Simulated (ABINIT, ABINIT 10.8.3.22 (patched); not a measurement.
# BN (P6_3mc): RPA correlation energy against the basis

How does the RPA correlation energy of BN (P6_3mc) approach its basis limit?

Method: PBEsol and many-body steps on it, plane waves, in ABINIT 10.8.3.22 (patched build).

The database entry behind the starting cell has ideal inner coordinates that were not refined, so it need not match the best structure at ambient conditions.

### Step 1. Starting point

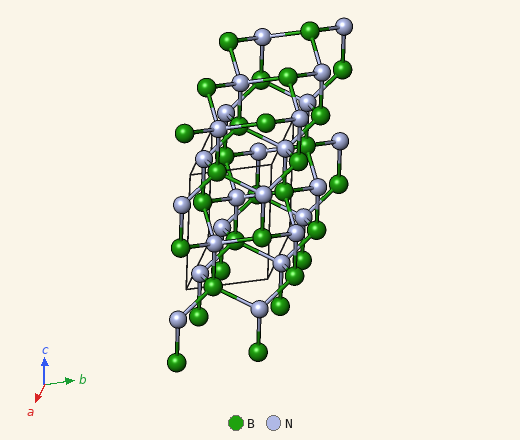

The starting structure, seen from a free direction (boron green, nitrogen light blue). 3×2×2 cells are drawn. Some periodic images of atoms are drawn too.

The cell and positions come from the Crystallography Open Database and are kept as given unless a step says otherwise. This is not the form that BN usually takes at ambient conditions.

### Step 2. Empty states on the mesh, 3×3×2 mesh, 83 bands

This step: ABINIT 10.8.3.22 (patched build); DFT, PBEsol, plane waves, norm-conserving pseudopotentials.

The sums over transitions need many empty states on a uniform mesh; this step solves for them.

File run.abi:

```
acell 3*1.0 Angstrom
rprim 
  2.536000000002 -0.000000000000 0.000000000000
  -1.268000000000 2.196240423999 0.000000000000
  0.000000000000 0.000000000000 4.199000000000
ntypat 2
znucl 5 7
natom 4
typat 1 1 2 2
xred 
  0.666666666667 0.333333333333 0.000000000000
  0.333333333333 0.666666666667 0.500000000000
  0.666666666667 0.333333333333 0.375000000000
  0.333333333333 0.666666666667 0.875000000000
pp_dirpath "pseudos"
pseudos "B.upf, N.upf"
ecut 36
ngkpt 3 3 2
nshiftk 1
shiftk 0 0 0
kptopt 1
chksymbreak 0
iscf -2
irdden 1
istwfk *1
nband 83
nbdbuf 6
tolwfr 1e-09
nstep 60
prtvol 0
indata_prefix "in"
outdata_prefix "out"
tmpdata_prefix "tmp"
```

Launch:

```sh
$ abinit run.abi > log
```

Numbers of over 12 decimals in the logs are rounded to 6 here.

The log of the run:

```text
.Version 10.8.3.22 of ABINIT. v10.8.2 released Aug 2026.

 Symmetries : space group P6_3 m c (#186); Bravais hP (primitive hexag.)
[... echo of the input left out ...]
== DATASET  1 ==================================================================
-   mpi_nproc: 1, omp_nthreads: -1 (-1 if OMP is not activated)

--- !DatasetInfo
iteration_state: {dtset: 1, }
dimensions: {natom: 4, nkpt: 6, mband: 83, nsppol: 1, nspinor: 1, nspden: 1, mpw: 1677, }
cutoff_energies: {ecut:  36.0, pawecutdg:  -1.0, }
electrons: {nelect:   1.60000000E+01, charge:   0.00000000E+00, occopt:   1.00000000E+00, tsmear:   1.00000000E-02, }

 Real(R)+Recip(G) space primitive vectors, cartesian coordinates (Bohr,Bohr^-1):
 R(1)=  4.7923455  0.0000000  0.0000000  G(1)=  0.2086661  0.1204734  0.0000000
 R(2)= -2.3961727  4.1502929  0.0000000  G(2)=  0.0000000  0.2409468  0.0000000
 R(3)=  0.0000000  0.0000000  7.9349600  G(3)=  0.0000000  0.0000000  0.1260246
 Unit cell volume ucvol=  1.5782348E+02 bohr^3
 Angles (23,13,12)=  9.00000000E+01  9.00000000E+01  1.20000000E+02 degrees

 getcut: wavevector=  0.0000  0.0000  0.0000  ngfft=  27  27  45
         ecut(hartree)=     36.000   => boxcut(ratio)=   2.01065

--- Pseudopotential description ------------------------------------------------
- B Generated using ONCVPSP code by D. R. Hamann
-  5.00000   3.00000  180301                  znucl, zion, pspdat
12 -116133 1 -1 1534                          pspcod,pspxc,lmax,lloc,mmax
     nproj     2     2
  pspatm : epsatm=    3.20154509
         --- l  ekb(1:nproj) -->
             0    8.466603    1.247630
             1   -3.609180   -0.822621
 pspatm: atomic psp has been read  and splines computed

- N Generated using ONCVPSP code by D. R. Hamann
-  7.00000   5.00000  180301                  znucl, zion, pspdat
12 -116133 1 -1 1058                          pspcod,pspxc,lmax,lloc,mmax
     nproj     2     2
  pspatm : epsatm=    5.26508482
         --- l  ekb(1:nproj) -->
             0    7.464189    0.625868
[...]
pspatm: atomic psp has been read  and splines computed

--------------------------------------------------------------------------------

================================================================================
 prteigrs : about to open file out_EIG
 Non-SCF case, kpt    1 (  0.00000  0.00000  0.00000), residuals and eigenvalues=
  5.45E-10  8.07E-10  2.82E-10  6.60E-11  9.00E-10  4.02E-11  2.46E-11  5.89E-11
  1.96E-11  3.17E-10  1.57E-11  4.11E-10  1.06E-11  2.87E-11  6.48E-10  2.55E-11
  8.54E-10  1.60E-11  5.05E-10  1.14E-11  5.44E-10  2.25E-10  6.04E-10  1.75E-11
[...]
-4.4125E-01 -2.8497E-01 -9.4657E-02  2.3440E-01  2.3440E-01  3.0390E-01
  3.1318E-01  3.1318E-01  6.2356E-01  6.2356E-01  6.2966E-01  6.6947E-01
  7.1368E-01  7.5417E-01  7.5417E-01  9.0747E-01  1.1063E+00  1.1111E+00
[...]
3.6751E+00  3.6751E+00  3.7300E+00  3.8928E+00  3.8928E+00  3.9996E+00
  3.9996E+00  4.0339E+00  4.1382E+00  4.1382E+00  4.2264E+00  4.2336E+00
  4.2336E+00  4.2513E+00  4.3248E+00  4.3254E+00  4.3489E+00
 prteigrs : prtvol=0 or 1, do not print more k-points.

--- !ResultsGS
iteration_state: {dtset: 1, }
comment   : Summary of ground state results
lattice_vectors:
- [  4.7923455,  -0.0000000,   0.0000000, ]
- [ -2.3961727,   4.1502929,   0.0000000, ]
- [  0.0000000,   0.0000000,   7.9349600, ]
lattice_lengths: [   4.79235,    4.79235,    7.93496, ]
lattice_angles: [ 90.000,  90.000, 120.000, ] # degrees, (23, 13, 12)
lattice_volume:   1.5782348E+02
convergence: {deltae:  0.000E+00, res2:  0.000E+00, residm:  9.811E-10, diffor:  0.000E+00, }
etotal    :  -2.67412940E+01
entropy   :   0.00000000E+00
fermie    :   3.13182380E-01
cartesian_stress_tensor: null
pressure_GPa: null
xred      :
- [  6.6667E-01,   3.3333E-01,  -1.9429E-16,  B]
- [  3.3333E-01,   6.6667E-01,   5.0000E-01,  B]
- [  6.6667E-01,   3.3333E-01,   3.7500E-01,  N]
- [  3.3333E-01,   6.6667E-01,   8.7500E-01,  N]
cartesian_forces: null
force_length_stats: {min: null, max: null, mean: null, }

 Integrated electronic density in atomic spheres:
 ------------------------------------------------
 Atom  Sphere_radius  Integrated_density
[...]
================================================================================

 ----iterations are completed or convergence reached----

 Mean square residual over all n,k,spin=   38.163E-11; max=  98.108E-11
 reduced coordinates (array xred) for    4 atoms
[...]
0.333333333333      0.666666666667      0.875000000000

 cartesian coordinates (angstrom) at end:
    1      1.268000     0.732080    -0.000000
    2      6.7e-13     1.464160     2.099500
    3      1.268000     0.732080     1.574625
    4      6.7e-13     1.464160     3.674125
 length scales=  1.889726125908  1.889726125908  1.889726125908 bohr
              =  1.000000000000  1.000000000000  1.000000000000 angstroms
 prteigrs : about to open file out_EIG
 Eigenvalues (hartree) for nkpt=   6  k points:
 kpt#   1, nband= 83, wtk=  0.05556, kpt=  0.0000  0.0000  0.0000 (reduced coord)
[...]
3.66333    3.66333    3.67515    3.67515    3.73003    3.89283    3.89283    3.99956
   3.99956    4.03391    4.13822    4.13822    4.22641    4.23357    4.23357    4.25132
   4.32476    4.32543    4.34894
 prteigrs : prtvol=0 or 1, do not print more k-points.

== END DATASET(S) ==============================================================
================================================================================

 -outvars: echo values of variables after computation  --------
            nband          83
             nkpt           6
          spgroup         186
 [... the other variables as echoed above ...]

 Calculation completed.
```

It took 16 s on 1 MPI rank of Arm Neoverse V2, shared host; peak memory 0.07 GiB.

Numbers from this step:

```yaml
gap: 5.041 eV
k_of_the_valence_top: 0, 0, 0
k_of_the_conduction_bottom: 0.3333, 0.3333, 0
least_direct_gap: 8.446 eV
k_points_computed: 6
lowest_point_of_the_top_converged_band_above_the_valence_top: 103.7695 eV
```

On this mesh the gap is 5.041 eV.

The density comes from a self-consistent run that is not shown.

### Step 3. RPA energy: 3×3×2 mesh, 19 bands, screening to 43.5 eV

The RPA dielectric matrix is built and inverted for each q.

This step: RPA screening on PBEsol, plane waves, norm-conserving pseudopotentials.

run.abi, as its differences from that of step 2:

```diff
@@ -22,10 +22,15 @@
 chksymbreak 0
-iscf -2
-irdden 1
 istwfk *1
-nband 83
-nbdbuf 6
-tolwfr 1e-09
-nstep 60
-prtvol 0
+occopt 1
+irdwfk 1
+optdriver 3
+nband 19
+ecuteps 1.6
+inclvkb 2
+awtr 1
+symchi 1
+gwcalctyp 1
+nfreqre 0
+nfreqim 8
+gwrpacorr 1
 indata_prefix "in"
```

Launch:

```sh
$ abinit run.abi > log
```

The log of the run:

```text
.Version 10.8.3.22 of ABINIT. v10.8.2 released Aug 2026.

 Symmetries : space group P6_3 m c (#186); Bravais hP (primitive hexag.)
[... echo of the input left out ...]
== DATASET  1 ==================================================================
-   mpi_nproc: 1, omp_nthreads: -1 (-1 if OMP is not activated)

--- !DatasetInfo
iteration_state: {dtset: 1, }
dimensions: {natom: 4, nkpt: 6, mband: 19, nsppol: 1, nspinor: 1, nspden: 1, mpw: 1677, }
cutoff_energies: {ecut:  36.0, pawecutdg:  -1.0, }
electrons: {nelect:   1.60000000E+01, charge:   0.00000000E+00, occopt:   1.00000000E+00, tsmear:   1.00000000E-02, }

 SCREENING: Calculation of the susceptibility and dielectric matrices

 Based on a program developped by R.W. Godby, V. Olevano, G. Onida, and L. Reining.
 Incorporated in ABINIT by V. Olevano, G.-M. Rignanese, and M. Torrent.
.Using double precision arithmetic ; gwpc =  8

[... cell and pseudopotentials left out ...]
--------------------------------------------------------------------------------

 ==== K-mesh for the wavefunctions ====
 Number of points in the irreducible wedge :     6
[... list of points left out ...]
 Together with 12 symmetry operations and time-reversal symmetry
 yields    18 points in the full Brillouin Zone.

 ==== Q-mesh for the screening function ====
 Number of points in the irreducible wedge :     6
[... list of points left out ...]
 Together with 12 symmetry operations and time-reversal symmetry
 yields    18 points in the full Brillouin Zone.

 setmesh: FFT mesh size selected  =    18x   18x   30
          total number of points  =         9720

 vcoul_init : cutoff-mode = AUXILIARY_FUNCTION
 q-points for optical limit:   1
     1)      0.000010    0.000020    0.000030

- screening: taking advantage of time-reversal symmetry
- Maximum band index for partially occupied states nbvw = 8
- Remaining bands to be divided among processors   nbcw = 11
- Number of bands treated by each node ~11

 Number of electrons calculated from density =   16.0000; Expected =   16.0000
 average of density, n =  0.101379
 r_s =    1.3304
 omega_plasma =   30.7135 [eV]

 calculating chi0 at frequencies [eV] :
  1    0.000000E+00    0.000000E+00
  2    0.000000E+00    1.343289E+03
  3    0.000000E+00    2.404413E+02
[...]
8    0.000000E+00    3.079585E+00
  9    0.000000E+00    5.512287E-01

--------------------------------------------------------------------------------
  q-point number  1        q = ( 0.000000, 0.000000, 0.000000) [r.l.u.]
--------------------------------------------------------------------------------
[... chi0 elements left out ...]
  [... further frequencies ...]

 For q-point:  0.000010 0.000020 0.000030
  dielectric constant =   5.2487
  dielectric constant without local fields =   5.4098

  Average fulfillment of the sum rule on Im[epsilon] for q-point    1 :     32.21  [%]
[... wings left out ...]
  q-point number  2        q = ( 0.333333, 0.000000, 0.000000) [r.l.u.]
--------------------------------------------------------------------------------
[... chi0 elements left out ...]
  [... further frequencies ...]

  Average fulfillment of the sum rule on Im[epsilon] for q-point    2 :     44.35  [%]

 [... 4 further q-points ...]
```

Run time: 2 s. Hardware: 1 MPI rank; peak memory 0.08 GiB.

Numbers from this step:

```
ε∞ with local fields, on this mesh, along the program's q direction : 5.249
the same without local fields                                       : 5.410
plasma frequency                                                    : 30.71 eV
plane waves in the screening matrix                                 : 23
RPA correlation energy                                              : -7.604 eV
```

Local fields lower ε∞ by 3 %. On a Γ-centred mesh this coarse the value itself is usually too large, while a short band sum pulls it down.

### Step 4. RPA energy: 3×3×2 mesh, 32 bands, screening to 70.7 eV

run.abi, as its differences from that of step 3:

```diff
@@ -26,4 +26,4 @@
 optdriver 3
-nband 19
-ecuteps 1.6
+nband 32
+ecuteps 2.6
 inclvkb 2
```

Launch:

```sh
$ abinit run.abi > log
```

The log of the run:

```text
.Version 10.8.3.22 of ABINIT. v10.8.2 released Aug 2026.

 Symmetries : space group P6_3 m c (#186); Bravais hP (primitive hexag.)
[... echo of the input left out ...]
== DATASET  1 ==================================================================
-   mpi_nproc: 1, omp_nthreads: -1 (-1 if OMP is not activated)

--- !DatasetInfo
iteration_state: {dtset: 1, }
dimensions: {natom: 4, nkpt: 6, mband: 32, nsppol: 1, nspinor: 1, nspden: 1, mpw: 1677, }
cutoff_energies: {ecut:  36.0, pawecutdg:  -1.0, }
electrons: {nelect:   1.60000000E+01, charge:   0.00000000E+00, occopt:   1.00000000E+00, tsmear:   1.00000000E-02, }

 SCREENING: Calculation of the susceptibility and dielectric matrices

 Based on a program developped by R.W. Godby, V. Olevano, G. Onida, and L. Reining.
 Incorporated in ABINIT by V. Olevano, G.-M. Rignanese, and M. Torrent.
.Using double precision arithmetic ; gwpc =  8

[... cell and pseudopotentials left out ...]
--------------------------------------------------------------------------------

 ==== K-mesh for the wavefunctions ====
 Number of points in the irreducible wedge :     6
[...]
- Number of bands treated by each node ~24

 Number of electrons calculated from density =   16.0000; Expected =   16.0000
 average of density, n =  0.101379
 r_s =    1.3304
 omega_plasma =   30.7135 [eV]

 calculating chi0 at frequencies [eV] :
  1    0.000000E+00    0.000000E+00
  2    0.000000E+00    1.343289E+03
  3    0.000000E+00    2.404413E+02
[...]
8    0.000000E+00    3.079585E+00
  9    0.000000E+00    5.512287E-01

--------------------------------------------------------------------------------
  q-point number  1        q = ( 0.000000, 0.000000, 0.000000) [r.l.u.]
--------------------------------------------------------------------------------
[... chi0 elements left out ...]
  [... further frequencies ...]

 For q-point:  0.000010 0.000020 0.000030
  dielectric constant =   5.2954
  dielectric constant without local fields =   5.5048

  Average fulfillment of the sum rule on Im[epsilon] for q-point    1 :     53.81  [%]
[... wings left out ...]
  q-point number  2        q = ( 0.333333, 0.000000, 0.000000) [r.l.u.]
--------------------------------------------------------------------------------
[... chi0 elements left out ...]
  [... further frequencies ...]

  Average fulfillment of the sum rule on Im[epsilon] for q-point    2 :     65.78  [%]

 [... 4 further q-points ...]
```

The job ended after 2.9 s (1 MPI rank; peak memory 0.08 GiB).

Numbers from this step:

- ε∞ with local fields, on this mesh, along the program's q direction: 5.295
- the same without local fields: 5.505
- plasma frequency: 30.71 eV
- plane waves in the screening matrix: 35
- RPA correlation energy: -12.76 eV

### Step 5. RPA energy: 3×3×2 mesh, 53 bands, screening to 108.8 eV

run.abi, as its differences from that of step 4:

```diff
@@ -26,4 +26,4 @@
 optdriver 3
-nband 32
-ecuteps 2.6
+nband 53
+ecuteps 4
 inclvkb 2
```

Launch:

```sh
$ abinit run.abi > log
```

The log of the run:

```text
.Version 10.8.3.22 of ABINIT. v10.8.2 released Aug 2026.

 Symmetries : space group P6_3 m c (#186); Bravais hP (primitive hexag.)
[... echo of the input left out ...]
== DATASET  1 ==================================================================
-   mpi_nproc: 1, omp_nthreads: -1 (-1 if OMP is not activated)

--- !DatasetInfo
iteration_state: {dtset: 1, }
dimensions: {natom: 4, nkpt: 6, mband: 53, nsppol: 1, nspinor: 1, nspden: 1, mpw: 1677, }
cutoff_energies: {ecut:  36.0, pawecutdg:  -1.0, }
[...]
[... chi0 elements left out ...]
  [... further frequencies ...]

 For q-point:  0.000010 0.000020 0.000030
  dielectric constant =   5.2152
  dielectric constant without local fields =   5.5177

  Average fulfillment of the sum rule on Im[epsilon] for q-point    1 :     71.29  [%]
[... wings left out ...]
  q-point number  2        q = ( 0.333333, 0.000000, 0.000000) [r.l.u.]
--------------------------------------------------------------------------------
[... chi0 elements left out ...]
  [... further frequencies ...]

  Average fulfillment of the sum rule on Im[epsilon] for q-point    2 :     79.08  [%]

 [... 4 further q-points ...]
```

Elapsed: 4 s, on 1 MPI rank; peak memory 0.09 GiB.

Numbers from this step:

```
ε∞ with local fields, on this mesh, along the program's q direction : 5.215
the same without local fields                                       : 5.518
plasma frequency                                                    : 30.71 eV
plane waves in the screening matrix                                 : 67
RPA correlation energy                                              : -17.36 eV
```

### Step 6. RPA energy: 3×3×2 mesh, 77 bands, screening to 144.2 eV

run.abi, as its differences from that of step 5:

```diff
@@ -26,4 +26,4 @@
 optdriver 3
-nband 53
-ecuteps 4
+nband 77
+ecuteps 5.3
 inclvkb 2
```

Launch:

```sh
$ abinit run.abi > log
```

The log of the run:

```text
.Version 10.8.3.22 of ABINIT. v10.8.2 released Aug 2026.

 Symmetries : space group P6_3 m c (#186); Bravais hP (primitive hexag.)
[... echo of the input left out ...]
== DATASET  1 ==================================================================
-   mpi_nproc: 1, omp_nthreads: -1 (-1 if OMP is not activated)

--- !DatasetInfo
iteration_state: {dtset: 1, }
dimensions: {natom: 4, nkpt: 6, mband: 77, nsppol: 1, nspinor: 1, nspden: 1, mpw: 1677, }
cutoff_energies: {ecut:  36.0, pawecutdg:  -1.0, }
[...]
[... chi0 elements left out ...]
  [... further frequencies ...]

 For q-point:  0.000010 0.000020 0.000030
  dielectric constant =   5.1343
  dielectric constant without local fields =   5.5216

  Average fulfillment of the sum rule on Im[epsilon] for q-point    1 :     81.46  [%]
[... wings left out ...]
  q-point number  2        q = ( 0.333333, 0.000000, 0.000000) [r.l.u.]
--------------------------------------------------------------------------------
[... chi0 elements left out ...]
  [... further frequencies ...]

  Average fulfillment of the sum rule on Im[epsilon] for q-point    2 :     86.10  [%]

 [... 4 further q-points ...]
```

The job ended after 6.8 s (1 MPI rank; peak memory 0.11 GiB).

Numbers from this step:

| Quantity | Value |
| --- | --- |
| ε∞ with local fields, on this mesh, along the program's q direction | 5.134 |
| the same without local fields | 5.522 |
| plasma frequency | 30.71 eV |
| plane waves in the screening matrix | 99 |
| RPA correlation energy | -20.29 eV |

### Step 7. RPA energy: 3×3×2 mesh, 32 bands, screening to 136.1 eV, 4 frequencies

run.abi, as its differences from that of step 6:

```diff
@@ -26,4 +26,4 @@
 optdriver 3
-nband 77
-ecuteps 5.3
+nband 32
+ecuteps 5
 inclvkb 2
@@ -33,3 +33,3 @@
 nfreqre 0
-nfreqim 8
+nfreqim 4
 gwrpacorr 1
```

Launch:

```sh
$ abinit run.abi > log
```

The log of the run:

```text
.Version 10.8.3.22 of ABINIT. v10.8.2 released Aug 2026.

 Symmetries : space group P6_3 m c (#186); Bravais hP (primitive hexag.)
[... echo of the input left out ...]
== DATASET  1 ==================================================================
-   mpi_nproc: 1, omp_nthreads: -1 (-1 if OMP is not activated)

--- !DatasetInfo
iteration_state: {dtset: 1, }
dimensions: {natom: 4, nkpt: 6, mband: 32, nsppol: 1, nspinor: 1, nspden: 1, mpw: 1677, }
cutoff_energies: {ecut:  36.0, pawecutdg:  -1.0, }
[...]
[... chi0 elements left out ...]
  [... further frequencies ...]

 For q-point:  0.000010 0.000020 0.000030
  dielectric constant =   5.1273
  dielectric constant without local fields =   5.5048

  Average fulfillment of the sum rule on Im[epsilon] for q-point    1 :     50.21  [%]
[... wings left out ...]
  q-point number  2        q = ( 0.333333, 0.000000, 0.000000) [r.l.u.]
--------------------------------------------------------------------------------
[... chi0 elements left out ...]
  [... further frequencies ...]

  Average fulfillment of the sum rule on Im[epsilon] for q-point    2 :     62.59  [%]

 [... 4 further q-points ...]
```

It took 2.8 s on 1 MPI rank; peak memory 0.08 GiB.

Numbers from this step:

| Item | Value |
| --- | --- |
| ε∞ with local fields, on this mesh, along the program's q direction | 5.127 |
| the same without local fields | 5.505 |
| plasma frequency | 30.71 eV |
| plane waves in the screening matrix | 97 |
| RPA correlation energy | -14.56 eV |

### Step 8. The rungs together

Times are wall times on 1 MPI rank of Arm Neoverse V2, shared host, good to a factor of about two.

```tsv
bands	cutoff (eV)	plane waves	frequencies	E_c (eV/atom)	time
19	43.5	23	8	-1.901	2 s
32	70.7	35	8	-3.190	2.9 s
53	108.8	67	8	-4.341	4 s
77	144.2	99	8	-5.073	6.8 s
32	136.1	97	4	-3.639	2.8 s
```

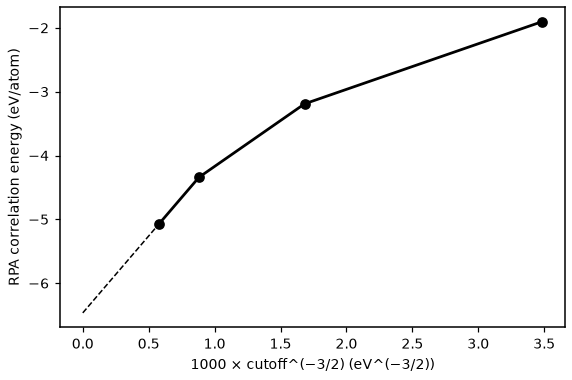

Correlation energy against the cutoff to the power −3/2; dashed, the line to the limit.

### Step 9. Results

| Quantity | Value |
| --- | --- |
| 3×3×2 mesh, 19 bands, screening to 43.5 eV | -1.901 eV/atom |
| 3×3×2 mesh, 32 bands, screening to 70.7 eV | -3.190 eV/atom |
| 3×3×2 mesh, 53 bands, screening to 108.8 eV | -4.341 eV/atom |
| 3×3×2 mesh, 77 bands, screening to 144.2 eV | -5.073 eV/atom |
| limit by the two highest rungs | -6.47 eV/atom |

Rows off the diagonal of bands and cutoff are checks and stay out of the ladder. The energy is still falling: −0.732 eV/atom over the last rung. A line in cutoff^(−3/2) puts the limit near -6.47 eV/atom, 27 % beyond the top rung; the pair below gives -5.61, so the estimate is rough. The value holds the valence electrons of these pseudopotentials alone, on one mesh; differences between structures converge far faster than the total.

[Paths, hosts, dates, memory and timing lines, banners, echoed tables and standing remarks are left out of the program output.]

[Logs are printed without paths, hosts, clocks, repeated set-up lines and the standing remarks that a program may print on its own settings, such as how far it seeks lower states.]

[Runs of the session that timed out or met a known fault of the program may be left out.]

[Hosts, paths, dates, database ids (printed as entryN), source tags and the programs' standing remarks are cut or masked in the printed files.]

[G0W0 gaps are taken among the corrected bands and points alone; a level outside them can change the order at an edge.]

[Where the unnamed code stands beside ABINIT at settings called matched, ABINIT's density can come from a denser mesh and the files from another edition; pairs whose starting gaps differed by over 0.03 eV were left out, so agreement reads better than it is.]
